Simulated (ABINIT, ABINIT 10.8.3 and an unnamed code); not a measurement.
**Excitons of PbBrCl (P4/nmm): kernels and approximations**

Aim: the absorption spectrum of PbBrCl (P4/nmm) with electron-hole interaction, and what each part of the kernel does.

Main program and level: ABINIT 10.8.3 and the unnamed code; LDA and many-body steps on it, plane waves.

**1. The starting structure**

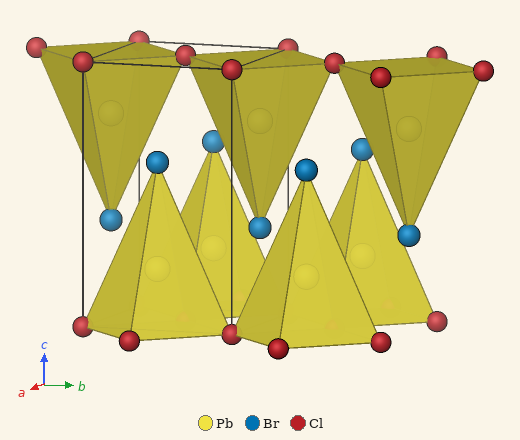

Start, viewed slightly off an axis; lead yellow, bromine blue, chlorine red. 1×2×1 cells are drawn. Some periodic images of atoms are drawn too.

The cell and positions are those that the Materials Project relaxed with its own functionals (PBE, PBE+U or r2SCAN), kept fixed. Spin-orbit coupling is left out unless a step names it.

**2. Empty states on the mesh, 2×2×1 mesh, 123 bands**

This step: ABINIT 10.8.3; DFT, LDA, plane waves, norm-conserving pseudopotentials.

The sums over transitions need many empty states on a uniform mesh; this step solves for them.

Contents of run.abi:

```
acell 3*1.0 Angstrom
rprim 
  4.703055000000 0.000000000000 0.000000000000
  0.000000000000 4.703055000000 0.000000000000
  0.000000000000 0.000000000000 7.902407000000
ntypat 3
znucl 82 35 17
natom 6
typat 1 1 2 2 3 3
xred 
  0.500000000000 0.000000000000 0.766938000000
  0.000000000000 0.500000000000 0.233062000000
  0.000000000000 0.500000000000 0.635174000000
  0.500000000000 0.000000000000 0.364826000000
  0.000000000000 0.000000000000 0.000000000000
  0.500000000000 0.500000000000 0.000000000000
pp_dirpath "pseudos"
pseudos "Pb.upf, Br.upf, Cl.upf"
ecut 24
ngkpt 2 2 1
nshiftk 1
shiftk 0 0 0
kptopt 1
chksymbreak 0
iscf -2
irdden 1
istwfk *1
nband 123
nbdbuf 10
tolwfr 1e-09
nstep 60
prtvol 0
indata_prefix "in"
outdata_prefix "out"
tmpdata_prefix "tmp"
```

Launch:

```sh
OMP_NUM_THREADS=1 mpirun -n 4 abinit run.abi > log
```

Numbers of over 12 decimals in the logs are rounded to 6 here.

What it wrote:

```text
.Version 10.8.3 of ABINIT. v10.8.2 released Aug 2026.

 Symmetries : space group P4/n m m (#129); Bravais tP (primitive tetrag.)
[... echo of the input left out ...]
== DATASET  1 ==================================================================
-   mpi_nproc: 4, omp_nthreads: 1 (-1 if OMP is not activated)
-    --> not optimal distribution: autoparal keyword recommended in input file <--

--- !DatasetInfo
iteration_state: {dtset: 1, }
dimensions: {natom: 6, nkpt: 3, mband: 123, nsppol: 1, nspinor: 1, nspden: 1, mpw: 6652, }
cutoff_energies: {ecut:  24.0, pawecutdg:  -1.0, }
[...]
1.16376    1.16376    1.17873    1.17873    1.18505    1.18619    1.19279    1.22403
   1.23468    1.23861    1.24867    1.24973    1.25303    1.25470    1.25470    1.26331
   1.26331    1.30021    1.31944
 prteigrs : prtvol=0 or 1, do not print more k-points.

== END DATASET(S) ==============================================================
================================================================================

 -outvars: echo values of variables after computation  --------
            nband         123
             nkpt           3
          spgroup         129
 [... the other variables as echoed above ...]

 Calculation completed.
```

Elapsed: 29 s, on 4 MPI ranks of Arm Neoverse V2, shared host; peak memory 0.35 GiB; 1.9 min of CPU time.

Numbers from this step:

| Item | Value |
| --- | --- |
| gap | 3.633 eV |
| k of the valence top | 0.5, 0.5, 0 |
| k of the conduction bottom | 0.5, 0, 0 |
| least direct gap | 3.742 eV |
| k points computed | 3 |
| lowest point of the top converged band, above the valence top | 32.44 eV |

On this mesh the gap is 3.633 eV.

The density comes from a self-consistent run that is not shown.

**3. Screening, 2×2×1 mesh, 113 bands, screening to 98 eV**

The RPA dielectric matrix is built and inverted for each q.

This step: RPA screening on LDA, plane waves, norm-conserving pseudopotentials.

Changes to run.abi since step 2:

```diff
@@ -24,10 +24,11 @@
 chksymbreak 0
-iscf -2
-irdden 1
 istwfk *1
-nband 123
-nbdbuf 10
-tolwfr 1e-09
-nstep 60
-prtvol 0
+occopt 1
+irdwfk 1
+optdriver 3
+nband 113
+ecuteps 3.6
+inclvkb 2
+awtr 1
+symchi 1
 indata_prefix "in"
```

What it wrote:

```text
.Version 10.8.3 of ABINIT. v10.8.2 released Aug 2026.

 Symmetries : space group P4/n m m (#129); Bravais tP (primitive tetrag.)
[... echo of the input left out ...]
== DATASET  1 ==================================================================
-   mpi_nproc: 4, omp_nthreads: 1 (-1 if OMP is not activated)

--- !DatasetInfo
iteration_state: {dtset: 1, }
dimensions: {natom: 6, nkpt: 3, mband: 113, nsppol: 1, nspinor: 1, nspden: 1, mpw: 6652, }
cutoff_energies: {ecut:  24.0, pawecutdg:  -1.0, }
[...]
--------------------------------------------------------------------------------
[... chi0 elements left out ...]
 For q-point:  0.000010 0.000020 0.000030
  dielectric constant =   5.9114
  dielectric constant without local fields =   6.8791

  Average fulfillment of the sum rule on Im[epsilon] for q-point    1 :     60.51  [%]
[... wings left out ...]
  q-point number  2        q = ( 0.500000, 0.000000, 0.000000) [r.l.u.]
--------------------------------------------------------------------------------
[... chi0 elements left out ...]
  Average fulfillment of the sum rule on Im[epsilon] for q-point    2 :     66.01  [%]

 [... 1 further q-points ...]
```

The job ended after 16 s (4 MPI ranks; peak memory 0.9 GiB; 65 s of CPU time).

Numbers from this step:

- ε∞ with local fields, on this mesh, along the program's q direction: 5.911
- the same without local fields: 6.879
- plasma frequency: 21.02 eV
- plane waves in the screening matrix: 385

Local fields lower ε∞ by 14 %. On a Γ-centred mesh this coarse the value itself is usually too large, while a short band sum pulls it down.

**4. Self-energy, 2×2×1 mesh, 113 bands, screening to 98 eV**

The self-energy is evaluated for the states that the input lists, and the levels follow from it, in one-shot runs by the linearised quasiparticle equation.

This step: G0W0 on LDA, plane waves, norm-conserving pseudopotentials.

Changes to run.abi since step 3:

```diff
@@ -27,8 +27,19 @@
 irdwfk 1
-optdriver 3
+optdriver 4
 nband 113
+gwcalctyp 0
+ecutsigx 24
+symsigma 1
+nkptgw 3
+kptgw 
+  0.5000000000 0.5000000000 0.0000000000
+  0.5000000000 0.0000000000 0.0000000000
+  0.0000000000 0.0000000000 0.0000000000
+bdgw 
+  27 30
+  27 30
+  26 31
 ecuteps 3.6
-inclvkb 2
-awtr 1
-symchi 1
+irdscr 1
+ppmodel 1
 indata_prefix "in"
```

What it wrote:

```text
.Version 10.8.3 of ABINIT. v10.8.2 released Aug 2026.

 Symmetries : space group P4/n m m (#129); Bravais tP (primitive tetrag.)
[... echo of the input left out ...]
== DATASET  1 ==================================================================
-   mpi_nproc: 4, omp_nthreads: 1 (-1 if OMP is not activated)

--- !DatasetInfo
iteration_state: {dtset: 1, }
dimensions: {natom: 6, nkpt: 3, mband: 113, nsppol: 1, nspinor: 1, nspden: 1, mpw: 6652, }
cutoff_energies: {ecut:  24.0, pawecutdg:  -1.0, }
[...]
Minimum direct gap =   4.8507 [eV], located at k-point      :   0.5000  0.0000  0.0000
   Fundamental gap    =   4.7075 [eV], Top of valence bands at :   0.5000  0.5000  0.0000
                                       Bottom of conduction at :   0.5000  0.0000  0.0000

== END DATASET(S) ==============================================================
================================================================================

 -outvars: echo values of variables after computation  --------
           etotal      0.0000000000E+00
            nband         113
             nkpt           3
          spgroup         129
 [... the other variables as echoed above ...]

 Calculation completed.
```

Run time: 11 s. Hardware: 4 MPI ranks; peak memory 0.74 GiB.

This step gave:

```
G0W0 gap on the points computed              : 4.708 eV
starting gap on the mesh                     : 3.633 eV
k of the valence top                         : 0.5, 0.5, 0
k of the conduction bottom                   : 0.5, 0, 0
least direct G0W0 gap on the computed points : 4.851 eV
```

The gap on the mesh goes from 3.63 eV to 4.71 eV, a correction of +1.08 eV.

The gap opens by 1.075 eV; the next steps shift the empty bands rigidly by 1.075 eV.

**5. Excitons**

Optical absorption needs the electron-hole interaction, solved here in a basis of vertical transitions on the mesh.

This step: Bethe-Salpeter equation on LDA with a scissors shift, plane waves, norm-conserving pseudopotentials.

Changes to run.abi since step 4:

```diff
@@ -27,19 +27,17 @@
 irdwfk 1
-optdriver 4
-nband 113
-gwcalctyp 0
-ecutsigx 24
-symsigma 1
-nkptgw 3
-kptgw 
-  0.5000000000 0.5000000000 0.0000000000
-  0.5000000000 0.0000000000 0.0000000000
-  0.0000000000 0.0000000000 0.0000000000
-bdgw 
-  27 30
-  27 30
-  26 31
+optdriver 99
+bs_calctype 1
+mbpt_sciss 1.075 eV
+bs_loband 17
+nband 36
+bs_exchange_term 1
+bs_coulomb_term 11
+bs_coupling 0
+bs_algorithm 1
+bs_freq_mesh 0 11 0.1 eV
+zcut 0.15 eV
 ecuteps 3.6
+ecutwfn 12
+inclvkb 2
 irdscr 1
-ppmodel 1
 indata_prefix "in"
```

What it wrote:

```text
.Version 10.8.3 of ABINIT. v10.8.2 released Aug 2026.

 Symmetries : space group P4/n m m (#129); Bravais tP (primitive tetrag.)
[... echo of the input left out ...]
== DATASET  1 ==================================================================
-   mpi_nproc: 4, omp_nthreads: 1 (-1 if OMP is not activated)

--- !DatasetInfo
iteration_state: {dtset: 1, }
dimensions: {natom: 6, nkpt: 3, mband: 36, nsppol: 1, nspinor: 1, nspden: 1, mpw: 2346, }
cutoff_energies: {ecut:  12.0, pawecutdg:  -1.0, }
electrons: {nelect:   5.60000000E+01, charge:   0.00000000E+00, occopt:   1.00000000E+00, tsmear:   1.00000000E-02, }

 Exciton: Calculation of dielectric properties by solving the Bethe-Salpeter equation
 in frequency domain and reciprocal space on a transitions basis set.
 Based on a program developed by L. Reining, V. Olevano, F. Sottile,
 S. Albrecht, and G. Onida. Incorporated in ABINIT by M. Giantomassi.

.Using double precision arithmetic ; gwpc =  8

[... cell and pseudopotentials left out ...]
--------------------------------------------------------------------------------

 ==== K-mesh for the wavefunctions ====
 Number of points in the irreducible wedge :     3
[... list of points left out ...]
 Together with 16 symmetry operations and time-reversal symmetry
 yields     4 points in the full Brillouin Zone.

 ==== Q-mesh for the screening function ====
 Number of points in the irreducible wedge :     3
[... list of points left out ...]
 Together with 16 symmetry operations and time-reversal symmetry
 yields     4 points in the full Brillouin Zone.

 vcoul_init : cutoff-mode = AUXILIARY_FUNCTION
 q-points for optical limit:   1
     1)      0.000010    0.000020    0.000030
 setmesh: FFT mesh size selected  =    24x   24x   36
          total number of points  =        20736

 ==== Fundamental parameters for the solution of the Bethe-Salpeter equation: ====
 Algorithm: Direct diagonalization.
 Dimension of the v, W matrices,  npweps  = 385
 Cutoff for the wavefunctions,    npwwfn  = 2327
 Number of k-points in the IBZ,   nkibz   = 3
 Highest empty band included,     nband   = 36
 === Spin UP ===
 Number of resonant transitions          384
 Lowest occupied state                   17
 Highest occupied state                  28
 Lowest unoccupied state                 29
 Highest unoccupied state                36
 Minimum frequency [eV]           Emin    =   0.00
 Maximum frequency [eV]           Emax    =  11.00
 Frequency step [eV]              dE      =   0.10
 Lorentzian broadening [eV]       eta     =   0.15
 RPA L0 with KS energies and KS wavefunctions
 Scissors operator energy [eV] =          1.07
 Local fields effects (v term) included
 Excitonic effects (W term) included
 Full W_GG' included
 W is read from an external SCR file
 Resonant-only calculation (Hermitian case)

 Calculating epsilon_Macro(q-->0,w), along the following directions:
 q = (  1.414487  0.000000  0.000000) [r.l.u.]
 q = (  0.000000  1.414487  0.000000) [r.l.u.]
 q = (  0.000000  0.000000  2.376722) [r.l.u.]
 q = (  1.414487  0.000000  0.000000) [r.l.u.]
 q = (  0.000000  1.414487  0.000000) [r.l.u.]
 q = (  0.000000  0.000000  2.376722) [r.l.u.]
 Number of electrons calculated from density =   55.8419; Expected =   56.0000
 average of density, n =  0.047342
 r_s =    1.7148
 omega_plasma =   20.9883 [eV]

. Writing resonant excitonic Hamiltonian on file out_BSR; file size=   0.00 [Gb].
 Direct diagonalization of the resonant excitonic Hamiltonian, Matrix size= 384
. Using LAPACK sequential version.
 Excitonic eigenvalues in eV up to n=   32
   4.10805   4.10984   4.12999   4.13118   4.13990   4.15025   4.17330   4.18132
   4.24046   4.26158   4.30470   4.30503   4.32316   4.32337   4.32670   4.35427
   4.36914   4.37167   4.37986   4.38168   4.46641   4.46723   4.46981   4.47050
   4.48154   4.50319   4.52433   4.53170   4.53583   4.53828   4.53941   4.55305

 First excitonic eigenvalue=    4.11 [eV]
 Last  excitonic eigenvalue=   12.65 [eV]

 GW  direct gap       4.82  0.00 [eV]
 EXC direct gap       4.11  0.00 [eV]
 EXC binding energy   0.71  0.00 [eV]

 Excitonic eigenvalues up to the GW energy gap [eV]
  1 (  4.11  0.00)
  2 (  4.11  0.00)
  3 (  4.13  0.00)
  4 (  4.13  0.00)
  5 (  4.14  0.00)
  6 (  4.15  0.00)
[...]
58 (  4.80  0.00)
 59 (  4.81  0.00)
 60 (  4.82  0.00)

 Macroscopic dielectric function:
 omega [eV] <KS_RPA_nlf>  <GW_RPA_nlf>  <BSE>
   0.0000   5.8246   0.0000   4.9319   0.0000   5.7051   0.0000
   0.1000   5.8269   0.0068   4.9331   0.0036   5.7071   0.0062
   0.2000   5.8336   0.0136   4.9366   0.0071   5.7133   0.0125
   0.3000   5.8449   0.0204   4.9425   0.0107   5.7237   0.0188
   0.4000   5.8608   0.0275   4.9509   0.0143   5.7383   0.0253
   0.5000   5.8813   0.0346   4.9616   0.0180   5.7573   0.0318
   0.6000   5.9068   0.0420   4.9749   0.0218   5.7807   0.0386
   0.7000   5.9372   0.0497   4.9906   0.0257   5.8086   0.0456
   0.8000   5.9728   0.0577   5.0090   0.0296   5.8413   0.0529
   0.9000   6.0138   0.0661   5.0300   0.0337   5.8789   0.0605

 Writing KS-RPA macroscopic dielectric function without local fields to file: out_RPA_NLF_MDF
 Writing GW-RPA macroscopic dielectric function without local fields to file: out_GW_NLF_MDF
 Writing EXC Macroscopic dielectric function to file: out_EXC_MDF

== END DATASET(S) ==============================================================
================================================================================

 -outvars: echo values of variables after computation  --------
           etotal      0.0000000000E+00
            nband          36
             nkpt           3
          spgroup         129
 [... the other variables as echoed above ...]

 Calculation completed.
```

Run time: 10 s. Hardware: 4 MPI ranks; peak memory 0.44 GiB.

Numbers from this step:

| Quantity | Value |
| --- | --- |
| direct gap of the transition levels | 4.817 eV |
| transitions in the window | 384 |
| first strong exciton (over a fiftieth of the strongest listed) | 4.130 eV |
| lowest state | 4.108 eV |
| binding of the lowest state below the direct gap | 0.7093 eV |
| Coulomb term of one mesh cell | 0.7794 eV |

The binding is 0.91 times the screened Coulomb term of one mesh cell (0.78 eV), so it is not shown settled.

The lowest state lies at 4.108 eV, 0.709 eV under the direct gap.

Lines within 3 meV are set at the lowest of them, and the highest group, which the list may cut short, is left out; lines within 3 meV are set at the lowest of them, and the highest group, which the list may cut short, is left out. Exciton lines, with heights relative to the strongest:

```
position (eV)  lines merged  oscillator strength, relative
        4.108             2                            0.4
        4.130             2                             49
        4.140             1                            0.3
        4.150             1                            7.8
        4.173             1                            0.0
        4.181             1                            0.7
        4.240             1                            0.0
        4.262             1                            0.0
        4.305             2                            100
        4.323             2                            0.0
```

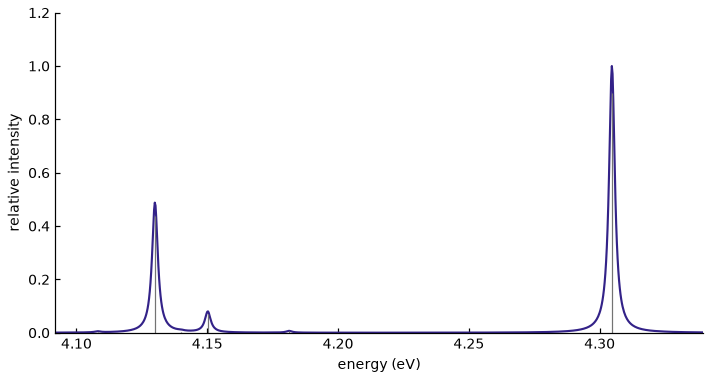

The exciton spectrum, broadened with Lorentzians of width 0.0027 eV; bars mark the lines.

The ε₂ has structure finer than the step of the table below, so its rows give means over 0.5 eV, whole bins alone (the curve runs from 0 to 10.9 eV). Peaks (eV: height): BSE 4.70: 25.6; no electron-hole interaction 5.30: 25.9, 6.30: 11.6; Kohn-Sham, no shift 4.30: 25.9, 5.20: 11.7.

Mean over the three Cartesian directions of q; broadening 0.15 eV; transition window only. Limits: finite bands, cutoff and mesh; exchange with frozen shells missing; no spin-orbit coupling; coarse k mesh; exciton not shown settled in the k mesh. Table of ε₂ by photon energy; means over each step:

| photon energy (eV) | BSE | no electron-hole interaction | Kohn-Sham, no shift |
| --- | --- | --- | --- |
| 0.5 | 0.0321 | 0.0181 | 0.0349 |
| 1.0 | 0.0691 | 0.0381 | 0.0757 |
| 1.5 | 0.118 | 0.0623 | 0.131 |
| 2.0 | 0.193 | 0.0945 | 0.218 |
| 2.5 | 0.326 | 0.142 | 0.383 |
| 3.0 | 0.619 | 0.218 | 0.796 |
| 3.5 | 1.62 | 0.363 | 2.94 |
| 4.0 | 10.3 | 0.711 | 15.3 |
| 4.5 | 22.5 | 2.30 | 19.1 |
| 5.0 | 13.8 | 12.5 | 9.28 |
| 5.5 | 6.39 | 20.9 | 7.62 |
| 6.0 | 3.66 | 9.56 | 3.05 |
| 6.5 | 1.33 | 8.50 | 1.79 |
| 7.0 | 1.29 | 3.47 | 2.42 |
| 7.5 | 1.64 | 1.80 | 2.11 |
| 8.0 | 1.43 | 2.38 | 0.945 |
| 8.5 | 0.823 | 2.30 | 0.956 |
| 9.0 | 1.41 | 1.00 | 2.75 |
| 9.5 | 2.22 | 0.847 | 1.03 |
| 10.0 | 0.960 | 2.69 | 0.277 |
| 10.5 | 0.427 | 1.28 | 0.596 |

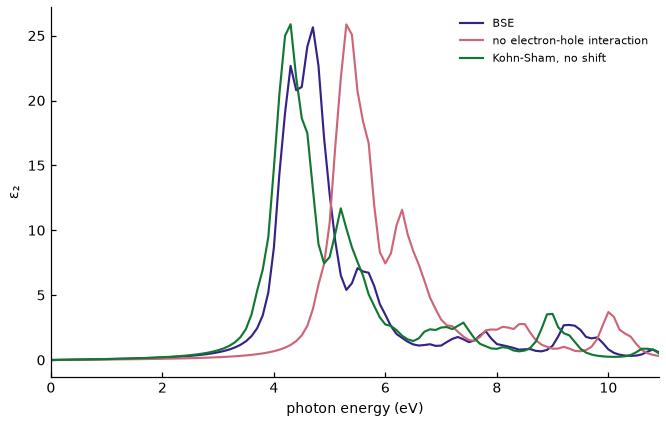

ε₂, plotted against photon energy.

(Continued in part 2 of 3.)

[Paths, hosts, dates, memory and timing lines, banners, echoed tables and standing remarks are left out of the program output.]

[Logs are printed without paths, hosts, clocks, repeated set-up lines and the standing remarks that a program may print on its own settings, such as how far it seeks lower states.]

[Runs of the session that timed out or met a known fault of the program may be left out.]

[Hosts, paths, dates, database ids (printed as entryN), source tags and the programs' standing remarks are cut or masked in the printed files.]

[G0W0 gaps are taken among the corrected bands and points alone; a level outside them can change the order at an edge.]

[Where the unnamed code stands beside ABINIT at settings called matched, ABINIT's density can come from a denser mesh and the files from another edition; pairs whose starting gaps differed by over 0.03 eV were left out, so agreement reads better than it is.]
